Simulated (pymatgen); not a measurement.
# Reading strain from powder lines: Sr₃GeO₅

Sr₃GeO₅ in the tetragonal space group P4/ncc; a = 6.963 Å and c = 11.342 Å (computed by DFT). Kinematic patterns for Cu Kα radiation (1.5418 Å), computed for this cell and for copies with all axes scaled by −1.0 % and +0.5 %.

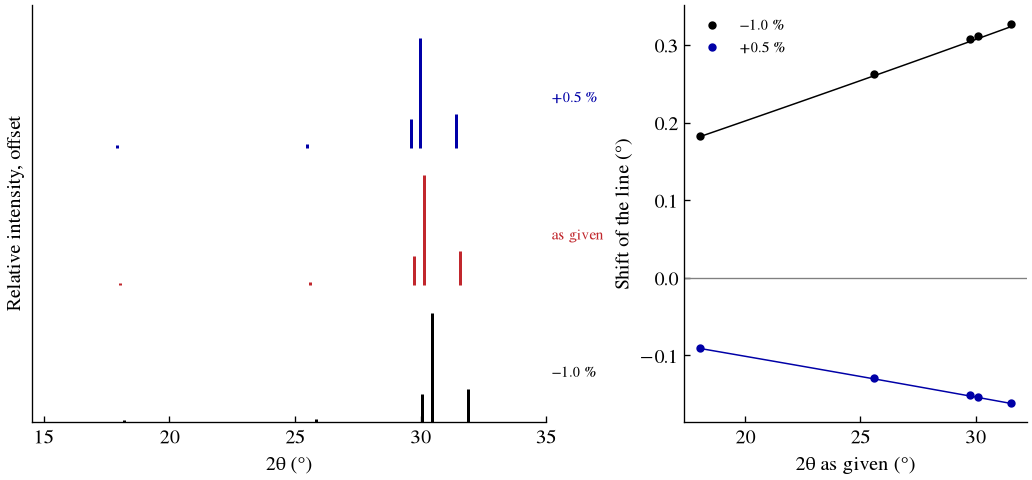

When every axis shrinks by 1.0 %, (110) at 18.02° moves by 0.18° and (004) at 31.55° by 0.33°. Differentiating Bragg's law gives Δ(2θ) = −2 tan θ · Δd/d (the curves on the right), so the same strain shifts lines at high angles most. That's why lattice constants are best taken from them. The structure is taken as given: this run doesn't tell whether it is the form that the compound takes at room conditions.

Measured cost of the runs behind these results (pymatgen, X-ray powder pattern, Sr3GeO5): 3 runs, 3 to 3.2 s each, on 1 thread of Arm Neoverse N1, shared host.
